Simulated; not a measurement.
# Ir: superlattices, part 3 of 4

The question, for Ir: the formation energy and gap of short-period superlattices.

DFT PBE, scalar-relativistic, plane waves, PAW. The steps go on from the part before.

## Step 11: Changed: xc_grid 3, accuracy medium, ecutwfc left out

The COD entry's cell or inner coordinates are ideal or old and differ from later refinements, so a difference from it is no clean test against experiment.

input.yaml reads:

```yaml
crystal:
  lattice:
    - [2.752520249, 0.0, 0.0]
    - [0.0, 2.752520249, 0.0]
    - [0.0, 0.0, 11.784671623]
  atoms:
    - { symbol: Ir, position: [0.0, 0.0, 0.0074438058] }
    - { symbol: Ir, position: [0.5, 0.5, 0.1670866137] }
    - { symbol: Ir, position: [0.0, 0.0, 0.3329133863] }
    - { symbol: Ir, position: [0.5, 0.5, 0.4925561942] }
    - { symbol: Pt, position: [0.0, 0.0, 0.6608757269] }
    - { symbol: Pt, position: [0.5, 0.5, 0.8391242731] }
basis:
  xc_grid: 3
kpoints:
  mp_grid: { grid: [12, 12, 4] }
hamiltonian:
  xc: pbe
scf:
  occupations: { method: gaussian, width: 0.1 }
output:
  forces: true
  eigenvalues: true
  stress: true
accuracy: medium
```

Command:

```console
dft run input.yaml --threads 2 --pin off --max-ram 5120MiB --backend cpu --events-out ev --progress --plain --runs-dir out
```

Standard output:

```text
Warning: RAYON_NUM_THREADS=2 ignored (pool sized by the plan → 2); use --threads N
Engine: dft, aarch64-unknown-linux-gnu
Pseudopotentials: kind: paw
Pseudopotential: Ir, paw, valence charge 17, recommended cutoff 420 eV (normal), Ir.paw
Pseudopotential: Pt, paw, valence charge 18, recommended cutoff 420 eV (normal), Pt.paw
Functional definition: PBE
  parameter kappa = 0.804
  parameter beta = 0.06672455060314922
  exchange = pbe_x(kappa = kappa, mu = beta*pi^2/3)
  correlation = pbe_c(beta = beta)
Crystal: 6 atoms, lattice volume = 89.285 Å³
Basis set: ecut = 420 eV, 1779 PW (Γ), exchange–correlation on 60×60×240 points (27 copies of the dense FFT grid, shifted against one another)
Bands: 63, of which v1, the nominal top of the filled ones, is band 52 counted from 1 (51 counted from 0)
Symmetry: 16 space group operations
Space group: P4/nmm (ITA 129), of the structure as read, at distance tolerance 4.5e-5 Å
k-points: 84 of 576
Non-local potential: Ir, projectors of the file, l = 0: 3, l = 1: 2, l = 2: 2, l = 3: 1
Non-local potential: Pt, projectors of the file, l = 0: 3, l = 1: 2, l = 2: 2, l = 3: 1
PAW form: soft (Blöchl's): semilocal exchange-correlation on the pseudo side does not see the compensation charge
PAW one-centre angular grid: Ir, 590 points (default); XC on 64 Gauss nodes
PAW one-centre angular grid: Pt, 590 points (default); XC on 64 Gauss nodes
Initial density: superposition of atomic densities (neutral atoms: chi_scale 0, normalization atom), corrected by the library's trained network
Initial wavefunctions: pseudopotential atomic-orbital guess
Functional: x = pbe(κ = 0.804, μ = 0.2195149727645171), c = pbe(β = 0.06672455060314922)
SCF iter   1: F=—  HF=-72787.189636 eV  |F-HF|=—  |Δ(HF+E_count)|=         —  Δρ=1.25e-2  dr2=1.48e0  ethr=1.77e-3  ⟨swp⟩=5.5  Hψ=17453  notcnv=0  defer=67
preconditioner: auto → Kerker (q_TF=auto, 2.799 Å⁻¹)  [metal: Δε(μ)=0.005 eV  Ē_g=7.633 eV  σ=0.100 eV  W_gap=0.03  n_scr=38 (ndim 8)  ℏωp=29.4 eV  f_vac=0.000  D(μ)=8.16/eV (n_scr^D=102)]
SCF iter   2: F=—  HF=-72787.175065 eV  |F-HF|=—  |Δ(HF+E_count)|=   1.46e-2  Δρ=6.61e-3  dr2=5.71e-1  ethr=1.43e-3  ⟨swp⟩=1.0  Hψ=6132  notcnv=0  defer=67
SCF iter   3: F=—  HF=-72787.163895 eV  |F-HF|=—  |Δ(HF+E_count)|=   1.12e-2  Δρ=1.17e-3  dr2=2.12e-2  ethr=5.49e-4  ⟨swp⟩=1.0  Hψ=4992  notcnv=0  defer=67
SCF iter   4: F=—  HF=-72787.162629 eV  |F-HF|=—  |Δ(HF+E_count)|=   1.27e-3  Δρ=3.45e-4  dr2=1.37e-3  ethr=2.04e-5  ⟨swp⟩=1.0  Hψ=4995  notcnv=0  defer=67
SCF iter   5: F=—  HF=-72787.162591 eV  |F-HF|=—  |Δ(HF+E_count)|=   3.71e-5  Δρ=1.28e-4  dr2=3.73e-5  ethr=1.32e-6  ⟨swp⟩=1.2  Hψ=5018  notcnv=0  defer=67
SCF iter   6: F=—  HF=-72787.162573 eV  |F-HF|=—  |Δ(HF+E_count)|=   1.87e-5  Δρ=2.32e-5  dr2=5.36e-7  ethr=3.59e-8  ⟨swp⟩=1.6  Hψ=5204  notcnv=0  defer=67
SCF iter   7: F=-72787.162573 eV  HF=-72787.162573 eV  |F-HF|=1.92e-9  |Δ(HF+E_count)|=   1.01e-7  Δρ=5.12e-6  dr2=2.11e-8  ethr=9.62e-11  ⟨swp⟩=8.8  Hψ=20363  notcnv=0
SCF 1 converged in 7 iterations: F = -72787.162573 eV  dr2 = 2.11e-8
SCF converged after 7 iterations
Free energy (F): -72787.162573 eV
Harris-Foulkes:  -72787.162573 eV  (|F-HF|=1.92e-9)
Internal energy: -72787.119613 eV  (E = F + TS)
E sigma→0 (E₀):  -72787.141093 eV
Entropy (-TS):   -0.042960 eV (-7.160 meV/atom)
Fermi energy:    24.130021 eV
--- Per-component energies (eV) ---
  E_band       = -668.011484
  E_kinetic    = 3763.827520
  E_local      = -7395.027696  (includes V_loc(G=0)·N_el)
  E_nonlocal   = 689.257149
  E_hartree    = 2791.282991
  E_xc         = -1594.631537
  E_vxc        = -1805.002251  (∫ρ·V_xc dr)
  E_paw        = -55801.005793  (= ΣΔE_a)
  E_vpaw       = -1503.634892  (= ΣTr[D̂ρ^β])
  E_aug_tail   = 0.000623  (compensation charges beyond the density's cutoff)
  E_ewald      = -15240.822870
  E_smearing   = -0.042960  (= −TS)
  E_closure    = 0.000000  (closes the sum)
  Σ components = -72787.162573   (vs F -72787.162573, Δ=0.00e0)
--- Forces (eV/Å), atoms counted from 1 ---
  atom   1  Ir     0.00000000     0.00000000     0.00003587
  atom   2  Ir     0.00000000     0.00000000     0.00001959
  atom   3  Ir     0.00000000     0.00000000    -0.00001959
  atom   4  Ir     0.00000000     0.00000000    -0.00003587
  atom   5  Pt     0.00000000     0.00000000    -0.00000385
  atom   6  Pt     0.00000000     0.00000000     0.00000385
  max |Σ_I F_I| component: 0.00e0 eV/Å
--- Stress (GPa, compression-positive) ---
        0.002071       0.000000       0.000000
        0.000000       0.002071       0.000000
        0.000000       0.000000      -0.004242
  P = ⅓ Tr σ = -0.0000 GPa (-0.000 kbar)
--- Band table (eV; the first three rows and the last of 84) ---
  k-point 0: bands = ["-74.5002", "-74.4865", "-68.7073", "-68.6728", "-68.4955", "-68.4950", "-28.8184", "-28.6482", "-28.6093", "-28.6093", "-28.5534", "-28.5534", "-25.8036", "-25.5875", "-25.4620", "-25.4620", "-25.3538", "-25.3538", "-25.3140", "-25.2139", "-25.1641", "-25.1641", "-25.1490", "-25.1490", "13.5153", "14.9181", "15.1430", "16.6557", "17.0362", "17.1293", "17.2020", "17.8270", "17.9949", "19.1902", "19.5646", "20.3822", "20.4099", "20.4099", "21.2295", "21.2295", "21.2320", "21.2320", "21.2420", "21.7217", "21.9173", "22.2392", "22.7814", "22.9135", "23.1205", "23.1205", "23.1545", "23.1985", "23.6853", "23.6853", "23.8151", "24.4084", "24.8194", "25.2504", "25.2504", "25.7348", "33.2902", "35.5263", "35.5263"]
  k-point 1: bands = ["-74.5002", "-74.4865", "-68.7073", "-68.6728", "-68.4955", "-68.4950", "-28.8184", "-28.6482", "-28.6093", "-28.6093", "-28.5534", "-28.5534", "-25.8035", "-25.5876", "-25.4620", "-25.4620", "-25.3538", "-25.3538", "-25.3138", "-25.2140", "-25.1641", "-25.1641", "-25.1490", "-25.1490", "13.5957", "14.4412", "15.7211", "16.6651", "16.8918", "17.0806", "17.2264", "17.6600", "18.2332", "18.9493", "19.7622", "20.3298", "20.4596", "20.4596", "20.8831", "20.8831", "21.1101", "21.2391", "21.6680", "21.6680", "22.1676", "22.7301", "22.7301", "22.7431", "22.8023", "23.0261", "23.1074", "23.3506", "23.7496", "24.0444", "24.0444", "24.4404", "24.8084", "25.1358", "25.1358", "25.2825", "33.8310", "35.7633", "35.7633"]
  k-point 2: bands = ["-74.5002", "-74.4865", "-68.7073", "-68.6728", "-68.4955", "-68.4950", "-28.8184", "-28.6482", "-28.6093", "-28.6093", "-28.5535", "-28.5535", "-25.8035", "-25.5877", "-25.4620", "-25.4620", "-25.3538", "-25.3538", "-25.3137", "-25.2142", "-25.1641", "-25.1641", "-25.1490", "-25.1490", "13.7319", "14.1364", "16.3691", "16.3766", "16.7427", "17.0343", "17.2590", "17.5585", "18.5540", "18.6126", "19.9264", "20.2500", "20.5694", "20.5694", "20.6731", "20.6731", "20.9879", "21.0556", "22.1782", "22.1782", "22.1790", "22.1790", "22.3140", "22.7257", "22.8371", "22.9477", "23.4709", "23.6544", "24.1007", "24.3507", "24.3507", "24.3581", "24.4713", "24.7959", "24.9638", "24.9638", "34.6914", "36.2954", "36.2954"]
  k-point 83: bands = ["-74.4687", "-74.4687", "-68.6512", "-68.6512", "-68.4619", "-68.4619", "-28.8682", "-28.8682", "-28.7818", "-28.7818", "-28.6776", "-28.6776", "-25.8383", "-25.8383", "-25.6873", "-25.6873", "-25.4965", "-25.4965", "-25.4651", "-25.4651", "-25.4269", "-25.4269", "-25.3275", "-25.3275", "16.8442", "16.8442", "17.2093", "17.2093", "17.3738", "17.3738", "17.6730", "17.6730", "18.2588", "18.2588", "19.4880", "19.4880", "19.5215", "19.5215", "22.2073", "22.2073", "22.8668", "22.8668", "23.4512", "23.4512", "23.8883", "23.8883", "24.4515", "24.4515", "24.6392", "24.6392", "25.4069", "25.4069", "25.5892", "25.5892", "27.7030", "27.7030", "28.2605", "28.2605", "31.6329", "31.6329", "32.5927", "32.5927", "32.6742"]
```

Wall time 10 s (2 threads of Arm Neoverse V1, shared host); peak memory 0.62 GiB.

```tsv
run	ending	energy change	pressure (GPa)	gap (eV)	force (eV/Å)	cycles	time
step 9	converged	0	0.0	0.00	0.00	-	1.7 min
variant	converged	0.0 meV/atom	0.0	0.00	0.00	7	10 s
```

Changing the numerical grids and accuracy level hardly moves the energy: 0.0 meV/atom.

From the relaxation run:

* formation energy (meV/atom): 20.6
* volume (Å³/atom): 14.88
* gap on the mesh (eV): 0

## Step 12: Building the 1/5 superlattice along [110]

It is made as the one before and holds 1 Ir, 5 Pt.

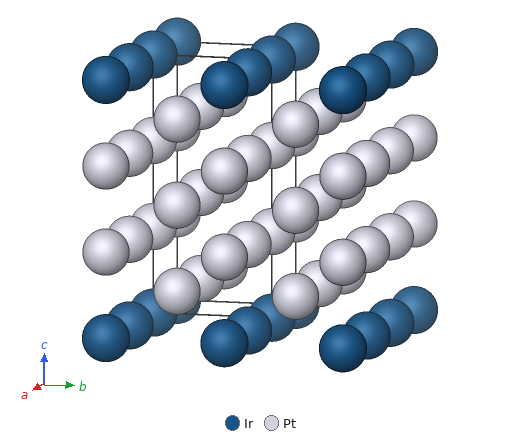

The cell before any run, seen slightly off an axis (iridium blue, platinum light grey). 3×2×1 cells are drawn; atoms on the faces stand again on the opposite ones.

## Step 13: Relaxing it

input.yaml reads:

```yaml
crystal:
  lattice:
    - [2.7956771438, 0.0, 0.0]
    - [0.0, 3.9536845328, 0.0]
    - [0.0, 0.0, 8.3870314315]
  atoms:
    - { symbol: Ir, position: [0.0, 0.0, 0.0] }
    - { symbol: Pt, position: [0.5, 0.5, 0.1666666667] }
    - { symbol: Pt, position: [1.0, 0.0, 0.3333333333] }
    - { symbol: Pt, position: [0.5, 0.5, 0.5] }
    - { symbol: Pt, position: [1.0, 0.0, 0.6666666667] }
    - { symbol: Pt, position: [0.5, 0.5, 0.8333333333] }
basis:
  ecutwfc: 420
kpoints:
  mp_grid: { grid: [12, 10, 4] }
hamiltonian:
  xc: pbe
scf:
  occupations: { method: gaussian, width: 0.1 }
output:
  forces: true
  stress: true
  eigenvalues: true
  populations: true
relax:
  adjacent_minimum: "off"
  f_tol: 0.01
  max_steps: 45
  cell: { stress_tol: 0.05 }
```

Command:

```console
dft run input.yaml --threads 2 --pin off --max-ram 5120MiB --backend cpu --events-out ev --progress --plain --runs-dir out
```

Standard output, cut to the lines that bear on the results:

```text
Warning: RAYON_NUM_THREADS=2 ignored (pool sized by the plan → 2); use --threads N
[...]
[... 4 set-up lines as earlier in the session ...]
[...]
Crystal: 6 atoms, lattice volume = 92.704 Å³
[...]
relax step   4: F+E_penalty+E_count = -74550.18006309 eV  Δ(F+E_penalty+E_count) = -4.603e-4 eV  max|allowed force component| = 5.121e-3 eV/Å  Δτ_max = 0.0043 Å  P = +0.146 GPa  Ω = 92.609 Å³  energy of the carried Pulay correction = +4.293e-5 eV  (6 SCF iters, dr2 threshold 4.11e-7 eV, accepted)
[...]
SCF iter   6: F=-74550.180064 eV  HF=-74550.180064 eV  |F-HF|=4.37e-11  |Δ(HF+E_count)|=  1.02e-10  Δρ=1.79e-7  dr2=4.72e-11  ethr=1.04e-12  ⟨swp⟩=1.1  Hψ=19448  notcnv=0
[...]
```

[end of part 3 of 4]
